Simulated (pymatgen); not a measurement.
# SiC seen with X-rays and with neutrons

Moissanite 3C (SiC) (space group F4̄3m, No. 216), a = 4.358 Å. The two patterns below are simulations from the same structure, for Cu Kα radiation (1.5418 Å) and neutrons of 1.622 Å (without magnetic scattering). The axis d doesn’t depend on the wavelength, so lines of the same planes stand at the same place.

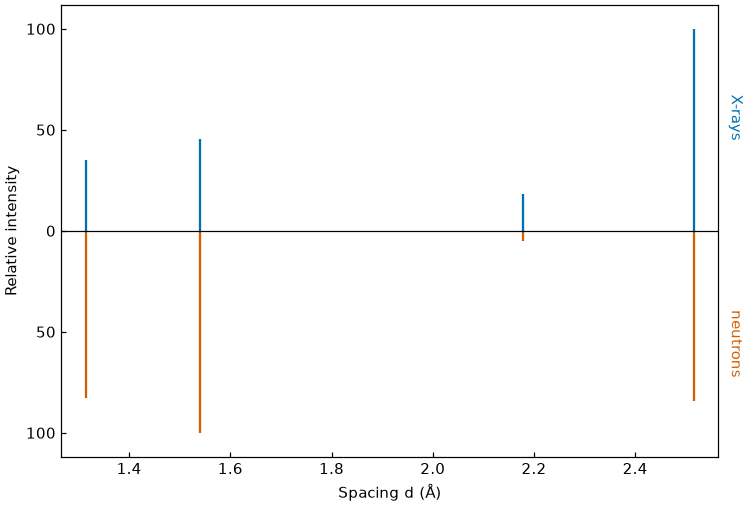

In the range that both cover, (111) (d = 2.516 Å) is the strongest line with X-rays and (220) (d = 1.541 Å) with neutrons. (220) goes from 46 % with X-rays to 100 % with neutrons. X-rays scatter from electrons, so Si with 14 of them outweighs C with 6, and the atoms' scattering falls off towards small d. Neutrons scatter from nuclei, without such a fall-off, and with scattering lengths that have nothing to do with the number of electrons: 4.1 fm for Si and 6.6 fm for C. Both patterns are scaled to their strongest line in the range shown; lines under about 0.5 % are missing.

What the underlying runs cost (pymatgen, SiC), all on 1 thread of AMD EPYC 9R45 (Zen 5), shared host:

| run | wall time |
| --- | --- |
| X-ray powder pattern | 1.1 s |
| neutron powder pattern | 1.1 s |
